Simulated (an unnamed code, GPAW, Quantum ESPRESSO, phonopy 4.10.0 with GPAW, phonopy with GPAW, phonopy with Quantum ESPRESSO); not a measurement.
## Li: heat capacity C_V against temperature, fitted and tested on a withheld row

System: Li, 2 Li in the cell, space group P6_3/mmc. Cell as run: a = 2.991, b = 2.991, c = 4.897 Å, angles 90.0, 90.0, 120.0°, 2 atoms.

Method: DFT LDA, scalar-relativistic, numerical atomic orbitals (sz(dzp)), GPAW PAW setups (phonopy 4.10.0 with GPAW 26.7.0). Settings shared by all rows: grid guard on, sz(dzp) basis, grid spacing 0.14 Å, smearing width 0.1 eV, 5×5×4 k-mesh, 3×3×2 supercell, displacement 0.03 Å, n displaced cells 1. These are harmonic frequencies at zero temperature: anharmonic shifts and linewidths and thermal expansion are left out. The q mesh stands for a supercell only 9.0 Å across, so branches between the solved wavevectors are rough.

Harmonic thermodynamic functions per atom, summed by phonopy over a mesh off the zone centre; melting is ignored.

The table, with one value held back:

| temperature (K) | heat capacity C_V (J/mol-atom/K) |
| --- | --- |
| 0 | 0.00 |
| 50 | 2.25 |
| 100 | 9.17 |
| 200 | 18.09 |
| 300 | 21.44 |
| 400 | 22.86 |
| 500 | ? |
| 600 | 23.98 |
| 700 | 24.23 |
| 800 | 24.39 |
| 900 | 24.51 |
| 1000 | 24.59 |

**Question.** What heat capacity C_V should the row at temperature = 500 K hold? Fit a suitable law to the other rows.

**Law.** At high temperature the harmonic heat capacity approaches 3R as C_V = 3R (1 − Θ²/20T² + b/T⁴), a parabola in 1/T², with Θ the second-moment Debye temperature. Only rows above 0.85 × 3R are used. In symbols, C_V = c0 + c1 w + c2 w², w = 10⁴/T², with heat capacity C_V in J/mol-atom/K.

**Fit.** Least squares on 7 rows gives c0 = 24.9417, c1 = -35.6415 and c2 = 37.1462.

| temperature (K) | w | computed | fit | computed − fit |
| --- | --- | --- | --- | --- |
| 300 | 0.11111 | 21.44 | 21.440 | 0.000 |
| 400 | 0.0625 | 22.86 | 22.859 | 0.001 |
| 600 | 0.027778 | 23.98 | 23.980 | 0.000 |
| 700 | 0.020408 | 24.23 | 24.230 | 0.000 |
| 800 | 0.015625 | 24.39 | 24.394 | -0.004 |
| 900 | 0.012346 | 24.51 | 24.507 | 0.003 |
| 1000 | 0.01 | 24.59 | 24.589 | 0.001 |

The intercept, 24.94, stands against 3R = 24.94 J/(mol K). From the linear term, Θ = √(−20 × 10⁴ c1 / c0) = 535 K.

**Prediction.** At temperature = 500 K, w = 0.04, so the law predicts 23.575 J/mol-atom/K. The computed value is 23.58 J/mol-atom/K, within one unit of its last digit of the prediction. The row lies between fitted rows, so this is an interpolation. The miss is of the size of the rounding of the printed values.

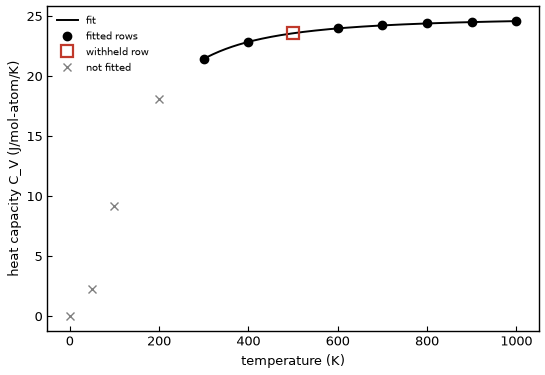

The rows, the fitted law and the withheld row.

Cost of the run (GPAW, forces on displaced supercells, LDA, Li, 2 atoms in the unit cell, k-mesh 5×5×4, basis sz(dzp), supercell 3×3×2): 3.5 min of wall time on 4 MPI ranks of Arm Neoverse V1, shared host.

[Hosts, paths, dates, database ids (printed as entryN), source tags and the programs' standing remarks are cut or masked in the printed files.]

[This study's Quantum ESPRESSO runs used version 7.5.]
